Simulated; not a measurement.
# AgI (F-43m) at temperature and pressure

Aim: how pressure changes the thermal expansion of AgI.

Program: an electronic-structure code. Level of theory: DFT RPBE, scalar-relativistic, plane waves, PAW. Results are calculated unless marked as measured.

The database entry behind the starting cell differs from later determinations by our own check (about 0.3 % short), so it need not match the best structure at ambient conditions.

## Step 1: The starting structure

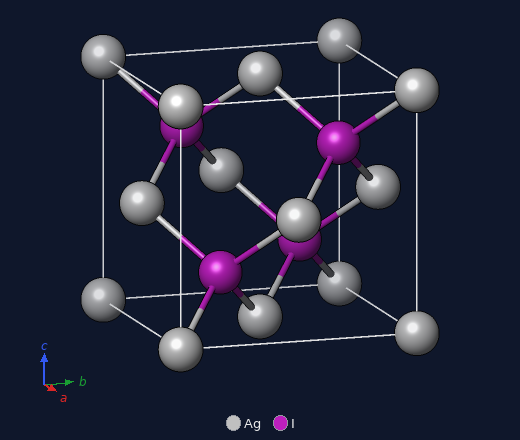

Start, viewed slightly off an axis; silver light grey, iodine pink. This picture shows the conventional cell, with its axes. Bonds to atoms that aren't drawn are left out. Some periodic images of atoms are drawn too.

Coordinates:

```cif
data_structure
_symmetry_space_group_name_H-M 'P 1'
_symmetry_Int_Tables_number 1
_cell_length_a 4.5771
_cell_length_b 4.5771
_cell_length_c 4.5771
_cell_angle_alpha 60.000
_cell_angle_beta 60.000
_cell_angle_gamma 60.000
_cell_volume 67.80
loop_
_atom_site_label
_atom_site_type_symbol
_atom_site_fract_x
_atom_site_fract_y
_atom_site_fract_z
_atom_site_occupancy
Ag1 Ag 0.00000 0.00000 0.00000 1
I2 I 0.25000 0.25000 0.25000 1
```

## Step 2: Probe on a coarse mesh

Before spending time, one coarse run tells the gap and the pressure of the starting cell.

Input file input.yaml:

```yaml
crystal:
  lattice:
    - [0.0, 3.2365, 3.2365]
    - [3.2365, 0.0, 3.2365]
    - [3.2365, 3.2365, 0.0]
  atoms:
    - { symbol: Ag, position: [0.0, 0.0, 0.0] }
    - { symbol: I, position: [0.25, 0.25, 0.25] }
kpoints:
  mp_grid: { grid: [6, 6, 6] }
hamiltonian:
  xc: rpbe
scf:
  occupations: { method: gaussian, width: 0.1 }
output:
  forces: true
  stress: true
  eigenvalues: true
```

On the command line:

```bash
$ dft run input.yaml --threads 4 --pin off --max-ram 8192MiB --backend cpu --events-out ev --progress --plain --runs-dir out
```

Numbers of over 12 decimals in the logs are rounded to 6 here.

What it wrote:

```text
Engine: dft, x86_64-unknown-linux-gnu
Pseudopotentials: kind: paw
Pseudopotential: Ag, paw, valence charge 19, recommended cutoff 420 eV (normal), Ag.paw
Pseudopotential: I, paw, valence charge 17, recommended cutoff 420 eV (normal), I.paw
Functional definition: RPBE
  parameter kappa = 0.804
  parameter beta = 0.066725
  exchange = rpbe_x(kappa = kappa, mu = beta*pi^2/3)
  correlation = pbe_c(beta = beta)
Crystal: 2 atoms, lattice volume = 67.804 Å³
Basis set: ecut = 420 eV, 1363 PW (Γ), exchange–correlation on 64×64×64 points (8 copies of the dense FFT grid, shifted against one another)
Bands: 22, of which v1, the nominal top of the filled ones, is band 18 counted from 1 (17 counted from 0)
Symmetry: 24 space group operations
Space group: F-43m (ITA 216), of the structure as read, at distance tolerance 4.1e-5 Å
k-points: 16 of 216 (time reversal used)
Non-local potential: Ag, projectors of the file, l = 0: 3, l = 1: 2, l = 2: 2, l = 3: 1
Non-local potential: I, projectors of the file, l = 0: 2, l = 1: 2, l = 2: 2, l = 3: 2
PAW form: soft (Blöchl's): semilocal exchange-correlation on the pseudo side does not see the compensation charge
PAW frozen core: Ag, regenerated for the run's functional, and the local potential with it (the file was generated under x = pbe(κ = 0.804, μ = 0.219515), c = pbe(β = 0.066725))
PAW frozen core: I, regenerated for the run's functional, and the local potential with it (the file was generated under x = pbe(κ = 0.804, μ = 0.219515), c = pbe(β = 0.066725))
PAW one-centre angular grid: Ag, 590 points (default); XC on 64 Gauss nodes
PAW one-centre angular grid: I, 590 points (default); XC on 64 Gauss nodes
Initial density: superposition of atomic densities (neutral atoms: chi_scale 0, normalization atom), corrected by the library's trained network
Initial wavefunctions: pseudopotential atomic-orbital guess
Functional: x = rpbe, c = pbe(β = 0.066725)
SCF iter   1: F=—  HF=-15121.142916 eV  |F-HF|=—  |Δ(HF+E_count)|=         —  Δρ=3.09e-3  dr2=7.01e-3  ethr=1.77e-3  ⟨swp⟩=6.6  Hψ=1739  notcnv=0
preconditioner: auto → none  [insulator: Δε(μ)=1.558 eV  Ē_g=9.834 eV  σ=0.100 eV  W_gap=1.00  n_scr=14 (ndim 8)  ℏωp=19.1 eV  f_vac=0.216  D(μ)=0.00/eV (n_scr^D=0)  ε∞_Penn≈4.8]
SCF iter   2: F=—  HF=-15121.142313 eV  |F-HF|=—  |Δ(HF+E_count)|=   6.03e-4  Δρ=2.00e-3  dr2=2.14e-3  ethr=1.95e-5  ⟨swp⟩=2.1  Hψ=768  notcnv=0
SCF iter   3: F=—  HF=-15121.141749 eV  |F-HF|=—  |Δ(HF+E_count)|=   5.64e-4  Δρ=4.80e-4  dr2=8.32e-5  ethr=5.93e-6  ⟨swp⟩=2.0  Hψ=486  notcnv=0
SCF iter   4: F=—  HF=-15121.141829 eV  |F-HF|=—  |Δ(HF+E_count)|=   7.99e-5  Δρ=1.33e-4  dr2=8.30e-6  ethr=2.31e-7  ⟨swp⟩=2.1  Hψ=510  notcnv=0
SCF iter   5: F=—  HF=-15121.141840 eV  |F-HF|=—  |Δ(HF+E_count)|=   1.03e-5  Δρ=2.85e-5  dr2=2.98e-7  ethr=2.31e-8  ⟨swp⟩=2.0  Hψ=496  notcnv=0
SCF iter   6: F=-15121.141840 eV  HF=-15121.141840 eV  |F-HF|=2.44e-9  |Δ(HF+E_count)|=   3.71e-7  Δρ=4.61e-6  dr2=1.16e-8  ethr=2.78e-10  ⟨swp⟩=6.9  Hψ=1606  notcnv=0
SCF 1 converged in 6 iterations: F = -15121.141840 eV  dr2 = 1.16e-8
  greatest PAW one-centre occupation: 1.000 electrons in one spin orbital (limit 2), on the Ag atom at site 0 (counted from 0), in its partial waves of l = 0
SCF converged after 6 iterations
Free energy (F): -15121.141840 eV
Harris-Foulkes:  -15121.141840 eV  (|F-HF|=2.44e-9)
Internal energy: -15121.141840 eV  (E = F + TS)
E sigma→0 (E₀):  -15121.141840 eV
Fermi energy:    7.850099 eV
--- Per-component energies (eV) ---
  E_band       = -770.675477
  E_kinetic    = 717.556546
  E_local      = -5489.364306  (includes V_loc(G=0)·N_el)
  E_nonlocal   = -9.827479
  E_hartree    = 2602.195063
  E_xc         = -312.493104
  E_vxc        = -361.961721  (∫ρ·V_xc dr)
  E_paw        = -8738.028302  (= ΣΔE_a)
  E_vpaw       = -831.472239  (= ΣTr[D̂ρ^β])
  E_aug_tail   = 0.000281  (compensation charges beyond the density's cutoff)
  E_ewald      = -3891.008651
  E_core_change = -0.171889  (= ΣΔE_core)
  E_smearing   = -0.000000  (= −TS)
  E_closure    = -0.000000  (closes the sum)
  Σ components = -15121.141840   (vs F -15121.141840, Δ=0.00e0)
--- Forces (eV/Å), atoms counted from 1 ---
  atom   1  Ag     0.00000000    -0.00000000     0.00000000
  atom   2  I     -0.00000000     0.00000000     0.00000000
  max |Σ_I F_I| component: 2.31e-17 eV/Å
--- Stress (GPa, compression-positive) ---
        4.132855       0.000000      -0.000000
       -0.000000       4.132855       0.000000
       -0.000000       0.000000       4.132855
  P = ⅓ Tr σ = 4.1329 GPa (41.329 kbar)
--- Band table (eV; the first three rows and the last of 16) ---
  k-point 0: bands = [... 14 lower, 3.9853, 7.0792, 7.0792, 7.0792, 8.6139, 12.9105, 12.9105, 12.9105]
  k-point 1: bands = [... 14 lower, 3.9806, 6.0675, 6.8911, 6.8911, 9.4673, 12.7131, 13.1905, 13.1905]
  k-point 2: bands = [... 14 lower, 3.9939, 4.7670, 6.5303, 6.5303, 9.9656, 13.4395, 13.4395, 13.5847]
  k-point 15: bands = [... 14 lower, 4.2475, 4.2479, 5.0327, 5.4128, 11.6405, 11.8156, 14.5306, 14.7453]
```

It took 1.9 s on 4 threads of Intel Xeon Platinum 8375C at 2.90GHz (Ice Lake), shared host; peak memory 0.42 GiB; 3 s of CPU time.

Numbers from this step:

```
pressure          : 4.133 GPa
gap on the k-mesh : 1.535 eV
volume per atom   : 33.90 Å³
```

The start is under 4.1 GPa at this level and looks like an insulator or semiconductor on this mesh.

## Step 3: Relaxation

Phonons are second derivatives about a minimum, so cell and atoms are relaxed first, inside the symmetry of the start.

input.yaml, the sections that differ from step 2:

```yaml
kpoints:
  mp_grid: { grid: [8, 8, 8] }
scf:
  occupations: { method: gaussian, width: 0.02 }
output:
  forces: true
  stress: true
  eigenvalues: true
  write_density: true
  write_potential: true
  elf: true
  volumetric_format: npy
relax:
  adjacent_minimum: "off"
  f_tol: 0.005
  max_steps: 80
  cell: { stress_tol: 0.05 }
# crystal, hamiltonian: as in step 2
```

What it wrote:

```text
[...]
Crystal: 2 atoms, lattice volume = 67.804 Å³
Basis set: ecut = 420 eV, 1363 PW (Γ), exchange–correlation on 64×64×64 points (8 copies of the dense FFT grid, shifted against one another)
Bands: 22, of which v1, the nominal top of the filled ones, is band 18 counted from 1 (17 counted from 0)
Symmetry: 24 space group operations
[...]
k-points: 29 of 512 (time reversal used)
[...]
SCF iter   1: F=—  HF=-15121.143900 eV  |F-HF|=—  |Δ(HF+E_count)|=         —  Δρ=3.11e-3  dr2=7.08e-3  ethr=1.77e-3  ⟨swp⟩=6.8  Hψ=3202  notcnv=0
[...]
SCF iter   6: F=-15121.142713 eV  HF=-15121.142713 eV  |F-HF|=3.30e-9  |Δ(HF+E_count)|=   3.48e-7  Δρ=4.26e-6  dr2=1.22e-8  ethr=2.78e-10  ⟨swp⟩=10.9  Hψ=4673  notcnv=0
SCF 1 converged in 6 iterations: F = -15121.142713 eV  dr2 = 1.22e-8
[...]
relax step   1: F+E_penalty+E_count = -15121.14271252 eV  Δ(F+E_penalty+E_count) = +0.000e0 eV  max|allowed force component| = 4.395e-17 eV/Å  Δτ_max = 0.0000 Å  P = +4.124 GPa  Ω = 67.804 Å³  (6 SCF iters, dr2 threshold 1.00e-7 eV, accepted)
Crystal: 2 atoms, lattice volume = 78.211 Å³
Basis set: ecut = 420 eV, 1471 PW (Γ), exchange–correlation on 64×64×64 points (8 copies of the dense FFT grid, shifted against one another)
[...]
iter 1 solved again at ethr=6.14e-5 eV; its pass at ethr=3.10e-3 eV (dr2=2.21e-2 eV) is discarded
[...]
SCF iter   6: F=-15121.257800 eV  HF=-15121.257799 eV  |F-HF|=2.49e-7  |Δ(HF+E_count)|=   5.64e-6  Δρ=1.11e-5  dr2=6.54e-8  ethr=5.56e-10  ⟨swp⟩=9.8  Hψ=4988  notcnv=0
SCF 2 converged in 6 iterations: F = -15121.257800 eV  dr2 = 6.54e-8
[...]
relax step   2: F+E_penalty+E_count = -15121.25779973 eV  Δ(F+E_penalty+E_count) = -1.151e-1 eV  max|allowed force component| = 3.036e-17 eV/Å  Δτ_max = 0.0000 Å  P = +0.044 GPa  Ω = 78.211 Å³  energy of the carried Pulay correction = -1.963e-3 eV  (6 SCF iters, dr2 threshold 2.00e-7 eV, accepted)
Basis set: ecut = 420 eV, 1471 PW (Γ), exchange–correlation on 72×72×72 points (8 copies of the dense FFT grid, shifted against one another)
[...]
SCF iter  10: F=-15121.259125 eV  HF=-15121.259125 eV  |F-HF|=7.28e-12  |Δ(HF+E_count)|=  6.98e-10  Δρ=1.56e-8  dr2=2.61e-13  ethr=1.00e-12  ⟨swp⟩=6.0  Hψ=3436  notcnv=0
SCF 3 converged in 10 iterations: F = -15121.259125 eV  dr2 = 2.61e-13
relax step   3: F+E_penalty+E_count = -15121.25912455 eV  Δ(F+E_penalty+E_count) = -1.325e-3 eV  max|allowed force component| = 3.527e-17 eV/Å  Δτ_max = 0.0000 Å  P = +0.032 GPa  Ω = 78.211 Å³  stress off target by 3.22e-2 GPa  SCF on the basis re-selected at this cell (its energy is not comparable with the rows above)  (10 SCF iters)
basis re-selected at this cell: Δ(F+E_penalty+E_count) = -1.325e-3 eV, ΔP = -0.012 GPa vs the last step (what re-selecting the basis moved, of the pressure what is left beyond the Pulay correction that the steps carried, after the strain that the cell walked since its last selection, with what the two solves' SCF thresholds leave and, on support functions, any second-order correction that the steps lacked; it is no measure of the basis error at this ecutwfc). The dense FFT grid was sized anew with the basis: this SCF ran on 36×36×36 points, the steps before it on 32×32×32, so part of this shift can come from that change (see relax.cell in the input reference). [rest of the remark cut]
SCF converged after 10 iterations
Free energy (F): -15121.259125 eV
[...]
Internal energy: -15121.259125 eV  (E = F + TS)
E sigma→0 (E₀):  -15121.259125 eV
Fermi energy:    5.869331 eV
[...]
--- Stress (GPa, compression-positive) ---
        0.032173      -0.000000      -0.000000
       -0.000000       0.032173      -0.000000
       -0.000000      -0.000000       0.032173
  P = ⅓ Tr σ = 0.0322 GPa (0.322 kbar)
--- Band table (eV; the first three rows and the last of 29) ---
  k-point 0: bands = [... 14 lower, 2.5481, 5.0957, 5.0957, 5.0957, 6.6426, 11.1666, 11.1666, 11.1666]
  k-point 1: bands = [... 14 lower, 2.5460, 4.5621, 5.0136, 5.0136, 7.1531, 10.9566, 11.3096, 11.3096]
  k-point 2: bands = [... 14 lower, 2.5474, 3.7101, 4.8200, 4.8200, 7.7925, 11.0168, 11.5553, 11.5553]
  k-point 28: bands = [... 14 lower, 2.7441, 2.7605, 3.5029, 3.8243, 9.6039, 10.6800, 11.6492, 12.5452]
--- Relaxed structure (2 steps of the walk, 2 accepted, 1 SCFs on fresh bases) ---
  F+E_penalty+E_count = -15121.25912455 eV   max|allowed force component| = 3.527e-17 eV/Å   (the final SCF, on the basis selected at the relaxed cell)
  cell:  # Å, volume = 78.2111 Å³
    - [0, 3.394268, 3.394268]
    - [3.394268, 0, 3.394268]
    - [3.394268, 3.394268, 0]
  atoms:
    - { symbol: Ag, position: [0, 0, 0] }
    - { symbol: I, position: [0.25, 0.25, 0.25] }
```

Wall time 5.4 s (4 threads); peak memory 0.48 GiB.

The steps of the relaxation:

| step | energy less that of the first step (eV) | largest force component (eV/Å) | pressure (GPa) | volume (Å³) |
| --- | --- | --- | --- | --- |
| 1 | 0.0000 | 0.0000 | 4.12 | 67.80 |
| 2 | -0.1151 | 0.0000 | 0.04 | 78.21 |
| 3* | -0.1164 | 0.0000 | 0.03 | 78.21 |

Relaxation steps marked * repeat the geometry before them on a plane-wave basis chosen anew for their cell, so energy and pressure can jump there.

Forces are held to the 24 operations that the run works with; a distortion that breaks them can't arise in this run.

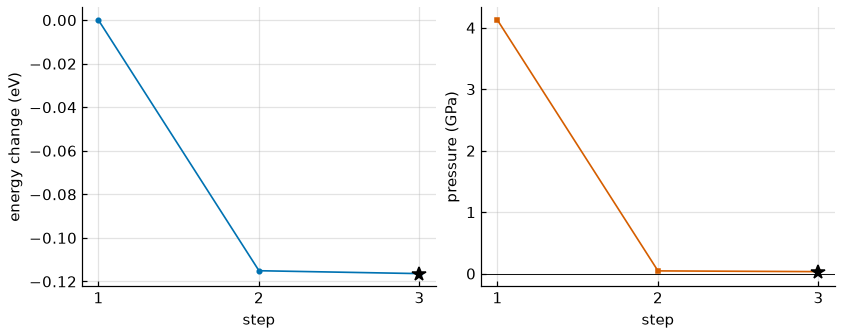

Energy and pressure along the relaxation. Stars mark steps on a basis chosen anew.

| conventional cell, symmetrised | before | after | change |
| --- | --- | --- | --- |
| a (Å) | 6.473 | 6.789 | +4.9 % |
| b (Å) | 6.473 | 6.789 | +4.9 % |
| c (Å) | 6.473 | 6.789 | +4.9 % |
| volume (Å³/atom) | 33.90 | 39.11 | +15.3 % |

The relaxed structure:

```cif
data_structure
_symmetry_space_group_name_H-M 'P 1'
_symmetry_Int_Tables_number 1
_cell_length_a 4.8002
_cell_length_b 4.8002
_cell_length_c 4.8002
_cell_angle_alpha 60.000
_cell_angle_beta 60.000
_cell_angle_gamma 60.000
_cell_volume 78.21
loop_
_atom_site_label
_atom_site_type_symbol
_atom_site_fract_x
_atom_site_fract_y
_atom_site_fract_z
_atom_site_occupancy
Ag1 Ag 0.00000 0.00000 0.00000 1
I2 I 0.25000 0.25000 0.25000 1
```

Numbers from this step:

```yaml
pressure: 0.03217 GPa
gap_on_the_k_mesh: 1.547 eV
volume_per_atom: 39.11 Å³
```

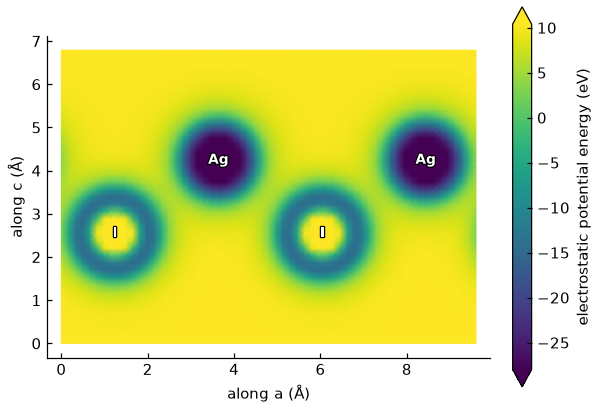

Electrostatic potential energy in the ac plane of a cell with a along [110], b along [-110] and c along [001] of the cube at fractional y = 0.000, with atoms of Ag and I within 0.2 Å of it. With pseudopotentials it is smooth inside the atoms' cores, unlike the true potential. The map starts off the cell's origin, so that atoms lie inside it.

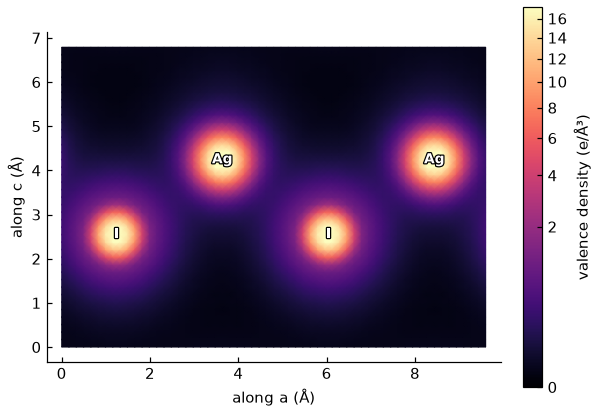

Valence density in the ac plane of a cell with a along [110], b along [-110] and c along [001] of the cube at fractional y = 0.000, with atoms of Ag and I within 0.2 Å of it. It is the smooth field of the valence electrons, not physical close to the nuclei. The map starts off the cell's origin, so that atoms lie inside it. The colour scale is stretched toward low values.

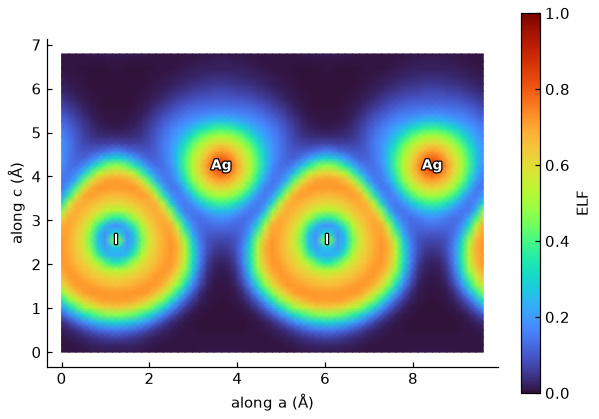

ELF in the ac plane of a cell with a along [110], b along [-110] and c along [001] of the cube at fractional y = 0.000, with atoms of Ag and I within 0.2 Å of it. It is the smooth field of the valence electrons, not physical close to the nuclei. The map starts off the cell's origin, so that atoms lie inside it.

The relaxation ends with a pressure of 0.03 GPa.

## Step 4: A second relaxation

The relaxation is run once more from where the first one ended, as the script does after a large change of volume or of the gap, with mesh and occupations reviewed.

input.yaml, the sections that differ from step 3:

```yaml
crystal:
  lattice:
    - [0.0, 3.3942678879, 3.3942678879]
    - [3.3942678879, 0.0, 3.3942678879]
    - [3.3942678879, 3.3942678879, 0.0]
  atoms:
    - { symbol: Ag, position: [0.0, 0.0, 0.0] }
    - { symbol: I, position: [0.25, 0.25, 0.25] }
output:
  forces: true
  stress: true
  eigenvalues: true
# kpoints, hamiltonian, scf, relax: as in step 3
```

What it wrote:

```text
[...]
Crystal: 2 atoms, lattice volume = 78.211 Å³
Basis set: ecut = 420 eV, 1471 PW (Γ), exchange–correlation on 72×72×72 points (8 copies of the dense FFT grid, shifted against one another)
Bands: 22, of which v1, the nominal top of the filled ones, is band 18 counted from 1 (17 counted from 0)
Symmetry: 24 space group operations
[...]
k-points: 29 of 512 (time reversal used)
[...]
k-point 28: bands = [... 14 lower, 2.7441, 2.7605, 3.5029, 3.8243, 9.6039, 10.6800, 11.6492, 12.5452]
--- Relaxed structure (1 steps of the walk, 1 accepted, 1 SCFs on fresh bases) ---
[...]
cell:  # Å, volume = 78.2111 Å³
    - [0.0, 3.3942678879, 3.3942678879]
    - [3.3942678879, 0.0, 3.3942678879]
    - [3.3942678879, 3.3942678879, 0.0]
  atoms:
    - { symbol: Ag, position: [0.0, 0.0, 0.0] }
    - { symbol: I, position: [0.25, 0.25, 0.25] }
[key lines of the parts left out:]
SCF converged after 6 iterations
Free energy (F): -15121.259125 eV
Fermi energy:    5.869331 eV
P = ⅓ Tr σ = 0.0322 GPa (0.322 kbar)
```

The job ended after 2.3 s (4 threads; peak memory 0.5 GiB).

Little changed from the start: no atom moved by 0.005 Å and no cell edge by 0.1 %.

## Step 5: Tight relaxation

The relaxation is repeated with tighter thresholds on force and stress, since phonons are sensitive to what is left; a change of mesh or smearing in the input moves the cell too.

input.yaml, the sections that differ from step 4:

```yaml
scf:
  occupations: { method: fixed }
relax:
  adjacent_minimum: "off"
  f_tol: 0.001
  max_steps: 60
  cell: { stress_tol: 0.01 }
# crystal, kpoints, hamiltonian, output: as in step 4
```

What it wrote:

```text
[...]
Crystal: 2 atoms, lattice volume = 78.211 Å³
Basis set: ecut = 420 eV, 1471 PW (Γ), exchange–correlation on 72×72×72 points (8 copies of the dense FFT grid, shifted against one another)
Bands: 22, of which v1, the nominal top of the filled ones, is band 18 counted from 1 (17 counted from 0)
Symmetry: 24 space group operations
[...]
k-points: 29 of 512 (time reversal used)
[...]
k-point 28: bands = [... 14 lower, 2.7324, 2.7482, 3.4916, 3.8116, 9.5858, 10.6661, 11.6338, 12.5312]
--- Relaxed structure (2 steps of the walk, 2 accepted, 1 SCFs on fresh bases) ---
[...]
cell:  # Å, volume = 78.3045 Å³
    - [0, 3.395618, 3.395618]
    - [3.395618, 0, 3.395618]
    - [3.395618, 3.395618, 0]
  atoms:
    - { symbol: Ag, position: [0, 0, 0] }
    - { symbol: I, position: [0.25, 0.25, 0.25] }
[key lines of the parts left out:]
SCF converged after 9 iterations
Free energy (F): -15121.259125 eV
Fermi energy:    5.080436 eV
P = ⅓ Tr σ = 0.0090 GPa (0.090 kbar)
```

Wall time 5.1 s (4 threads); peak memory 0.51 GiB; 19 s of CPU time.

Little changed from the start: no atom moved by 0.005 Å and no cell edge by 0.1 %.

This step gave:

- pressure: 0.008964 GPa
- volume per atom: 39.15 Å³

The residual pressure is 0.0090 GPa, small enough for phonons.

## Step 6: A faulty attempt

This input was changed on purpose, to see how the program answers.

Input file input.yaml:

```yaml
crystal:
  lattice:
    - [0.0, 3.3956181047, 3.3956181047]
    - [3.3956181047, 0.0, 3.3956181047]
    - [3.3956181047, 3.3956181047, 0.0]
  atoms:
    - { symbol: Ag, position: [0.0, 0.0, 0.0] }
    - { symbol: I, position: [0.25, 0.25, 0.25] }
kpoints:
  mp_grid: { grid: [8, 8, 8] }
hamiltonian:
  xc: rpbe
scf:
  occupations: { method: fixed }
  max_iter: 50
output:
  eigenvalues: true
phonons:
  supercell: [2, 2, 2]
  qmesh: [4, 4, 4]
  thermal_expansion: {}
```

What it wrote:

```text
Error: invalid value for `phonons.qmesh`: set beside supercell — each asks for the run's force constants: supercell solves them in one diagonal repeat, and qmesh at the wavevectors of a mesh, each in its own smallest supercell; remove one of the two (the mesh that the density of states and the thermodynamic sums are integrated on is interpolated_qmesh)
```

Run time: 0.03 s. Hardware: 4 threads; peak memory 0.043 GiB.

The input was rejected at the start.

The program's message: “Error: invalid value for `phonons.qmesh`: set beside supercell — each asks for the run's force constants: supercell solves them in one diagonal repeat, and qmesh at the wavevectors of a mesh, each in …”

The fault put into the input: a supercell and a q mesh together.

(Part 1 of 3 ends here.)

[Logs are printed without paths, hosts, clocks, repeated set-up lines and the standing remarks that a program may print on its own settings, such as how far it seeks lower states.]

[Hosts, paths, dates, database ids (printed as entryN), source tags and the programs' standing remarks are cut or masked in the printed files.]

[A step with changed settings may run another functional than the one named; its input shows which.]
